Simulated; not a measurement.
# Vibrational modes of MgO

MgO (space group P6₃mc, No. 186). The arrows show how the atoms move in three of the vibrations at the zone centre; half a period later all arrows turn round. Modes computed with PBEsol by linear response, at the computed lattice constants.

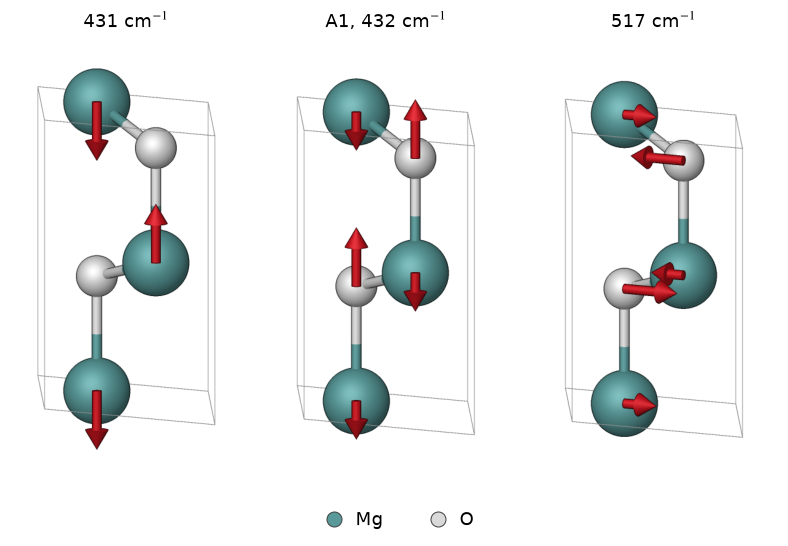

- The mode at 431 cm⁻¹: Mg has 100 % of the kinetic energy.
- The A1 mode at 432 cm⁻¹: O has 60 % of the kinetic energy.
- The mode at 517 cm⁻¹ is twofold, so the motion can also point elsewhere; in it O has 64 % of the kinetic energy.

This is not the usual form of MgO, which has the space group Fm3̄m.

Cost of the run (DFPT phonons, PBEsol, MgO, 4 atoms, k-mesh 12×12×8, cutoff 420 eV): 63 s of wall time on 4 threads of Arm Neoverse N1, shared host.
